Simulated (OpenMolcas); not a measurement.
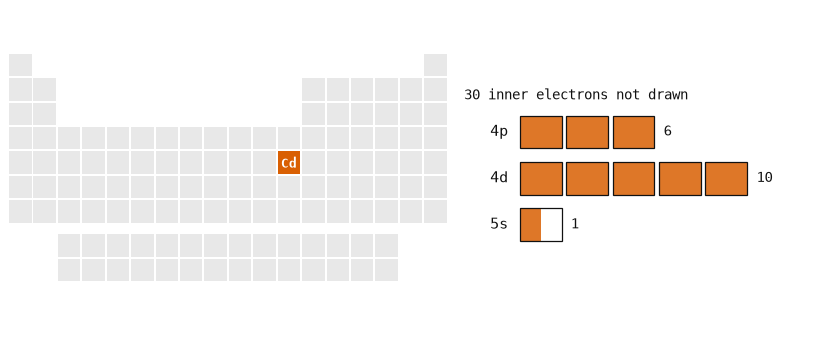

Left, the place of cadmium in the periodic table; right, the outer shells of the leading configuration of the lowest level: a box for each of the 2l + 1 orbitals, shaded by the share of the shell that is filled, with the electron count at the right.

## Cd⁺: multiconfigurational calculation

System: Cd⁺.
Method: state-averaged SS-CASPT2, IPEA shift 0.3, imaginary shift 0.25 hartree, closed shells 4s 4p 4d correlated, active space 1 electron in the shells 5s 5p 6s 6p, basis ANO-R2, X2C scalar Hamiltonian, spin-orbit coupling by RASSI with atomic mean-field integrals (OpenMolcas).

## Results in brief

| quantity | value |
| --- | --- |
| outcome | converged |
| lowest level | 5s ²S₁/₂ |
| first excited level | 5p ²P°₁/₂, 56,473 cm⁻¹ (measured: 44,136) |
| energy of the lowest spin-free term | −5591.75798 hartree |
| energy of the lowest spin-orbit level | −5591.75798 hartree |
| CASPT2 correlation energy | −0.6405 hartree |
| largest spread among components of a term | 0.0 cm⁻¹ |
| lowest reference weight | 0.908 |
| hardware | 1 thread of Arm Neoverse V1, 24 GiB of memory available, shared host |
| wall time | 1.6 s |

## Remarks

Against measured levels the run misses widely: 5p1 2P* J = 3/2 comes out at 59,927 cm⁻¹ where 46,619 cm⁻¹ is measured. The run is of multi-state type; this report uses its single-state energies. To bear in mind: extra active shells serve correlation only, their own levels not computed.

## Input file
```
&GATEWAY
Coord
1

Cd 0.0 0.0 0.0
Basis=ANO-R2
Group=XYZ
NoMove
AngMom=0.0 0.0 0.0
AMFI
&SEWARD
&RASSCF
FileOrb=start.orb
Symmetry=1
Spin=2
nActEl=1 0 0
Inactive=14 9
Ras2=1 3
CIRoot=1 1 1
SDav=1
CIMx=300
Iter=120 100
PrWF=0.3
OrbListing=Nothing
MaxOrb=0
Atom
>>> COPY $Project.JobIph JOBPRE
&RASSCF
FileOrb=start.orb
Symmetry=1
Spin=2
nActEl=1 0 0
Inactive=14 9
Ras2=2 6
CIRoot=1 1 1
SDav=2
CIMx=300
Iter=120 100
PrWF=0.3
OrbListing=Nothing
MaxOrb=0
Atom
>>> COPY $Project.JobIph JOB001
&RASSCF
FileOrb=start.orb
Symmetry=2
Spin=2
nActEl=1 0 0
Inactive=14 9
Ras2=2 6
CIRoot=3 3 1
SDav=6
CIMx=300
Iter=120 100
PrWF=0.3
OrbListing=Nothing
MaxOrb=0
Atom
>>> COPY $Project.JobIph JOB002
&RASSI
NrOfJobIphs=2 1 3
1
1 2 3
IphNames
JOB001
JOB002
EJob
SpinOrbit
DIPRint=1.0
SOCoupling=1000.0
Subsets=2
MEES
Property=10
'ANGMOM' 1 'ANGMOM' 2 'ANGMOM' 3 'MLTPL  1' 1 'MLTPL  1' 2 'MLTPL  1' 3
'AMFI' 1 'AMFI' 2 'AMFI' 3 'MLTPL  2' 6
SOProperty=3
'ANGMOM' 1 'ANGMOM' 2 'ANGMOM' 3
>>> COPY JOB001 $Project.JobIph
&CASPT2
Multistate=1 1
Frozen=8 6
IPEA=0.3
Imaginary=0.25
MaxIter=60
WThr=0.0 0.3 0.05
PrWF=0.5
NoMix
>>> COPY JOB002 $Project.JobIph
&CASPT2
Multistate=3 1 2 3
Frozen=8 6
IPEA=0.3
Imaginary=0.25
MaxIter=60
WThr=0.0 0.3 0.05
PrWF=0.5
NoMix
```

The file start.orb holds starting orbitals from an earlier step. A driver script formed the levels outside the program, from RASSI's spin-orbit matrix and the CASPT2 energies (for multi-state variants, the effective Hamiltonian), averaged over the components of each term or state. The log and the time are those of the CASPT2 step.

Run as:
```bash
OMP_NUM_THREADS=1 MOLCAS_MEM=2252 MOLCAS_PROJECT=a pymolcas a.inp > a.log  # once for each step of the input, in one work folder
```

## Log (extracts)
```
--- CASPT2 ---
Orbital specifications:
      -----------------------

      Symmetry species                           1   2
                                                ag  au
      Frozen orbitals                            8   6
      Inactive orbitals                          6   3
      Active orbitals                            2   6
      Secondary orbitals                        20  14
      Deleted orbitals                           0   0
      Number of basis functions                 36  29
Type of calculation                        SS-CASPT2
      Fock operator                              state-specific
      IPEA shift                                 0.30
      Real shift                                 0.00
      Imaginary shift                            0.25
      The input orbitals will be transformed to quasi-canonical
Reference energy:       -5591.1174575281
      E2 (Non-variational):      -0.6392138272
      Shift correction:          -0.0013086094
      E2 (Variational):          -0.6405224365
      Total energy:           -5591.7579799646
      Residual norm:              0.0000005853
      Reference weight:           0.90784
      Contributions to the CASPT2 correlation energy
      Active & Virtual Only:          0.0000000000
      One Inactive Excited:          -0.0491846119
      Two Inactive Excited:          -0.5900292152
::    CASPT2 Root  1     Total energy:  -5591.75797996
--- CASPT2 ---
Orbital specifications:
      -----------------------

      Symmetry species                           1   2
                                                ag  au
      Frozen orbitals                            8   6
      Inactive orbitals                          6   3
      Active orbitals                            2   6
      Secondary orbitals                        20  14
      Deleted orbitals                           0   0
      Number of basis functions                 36  29
Type of calculation                        MS-CASPT2
      Fock operator                              state-specific
      IPEA shift                                 0.30
      Real shift                                 0.00
      Imaginary shift                            0.25
      The input orbitals will be transformed to quasi-canonical
Reference energy:       -5590.8575559260
      E2 (Non-variational):      -0.6312707422
      Shift correction:          -0.0013509782
      E2 (Variational):          -0.6326217204
      Total energy:           -5591.4901776464
      Residual norm:              0.0000006786
      Reference weight:           0.90868
      Contributions to the CASPT2 correlation energy
      Active & Virtual Only:          0.0000000000
      One Inactive Excited:          -0.0432119731
      Two Inactive Excited:          -0.5880587691
Reference energy:       -5590.8575559260
      E2 (Non-variational):      -0.6312707246
      Shift correction:          -0.0013509767
      E2 (Variational):          -0.6326217013
      Total energy:           -5591.4901776272
      Residual norm:              0.0000006786
      Reference weight:           0.90868
      Contributions to the CASPT2 correlation energy
      Active & Virtual Only:         -0.0000000000
      One Inactive Excited:          -0.0432119554
      Two Inactive Excited:          -0.5880587691
::    CASPT2 Root  1     Total energy:  -5591.49017765
::    CASPT2 Root  2     Total energy:  -5591.49017763
::    CASPT2 Root  3     Total energy:  -5591.49017759
::    MS-CASPT2 Root  1     Total energy:  -5591.49017765
::    MS-CASPT2 Root  2     Total energy:  -5591.49017763
::    MS-CASPT2 Root  3     Total energy:  -5591.49017759
```

## Spin-orbit levels, grouped by J and assigned

| Configuration | Level | E (cm⁻¹) | LS purity (%) | Landé g |
| --- | --- | --- | --- | --- |
| 5s | ²S₁/₂ | 0 | 100 | 2.002 |
| 5p | ²P°₁/₂ | 56,470 | 100 | 0.666 |
| 5p | ²P°₃/₂ | 59,930 | 100 | 1.334 |

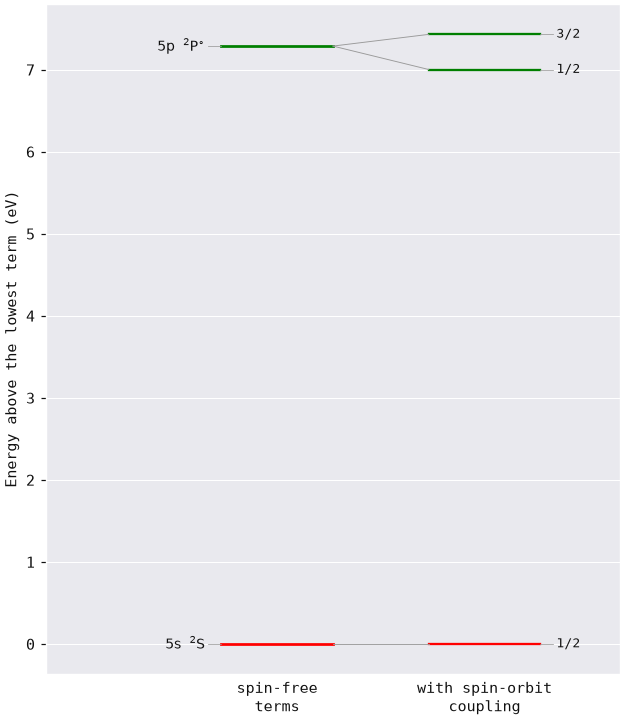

Terms of Cd⁺ (cadmium, Z = 48) without and with spin-orbit coupling; numbers at the right are J. 5s ²S (at 0) gives the one level J = 1/2; 5p ²P° (at 7.29 eV) splits over 0.428 eV into J = 1/2, 3/2 from the bottom up (normal). The ground level lies 0 below the lowest term.
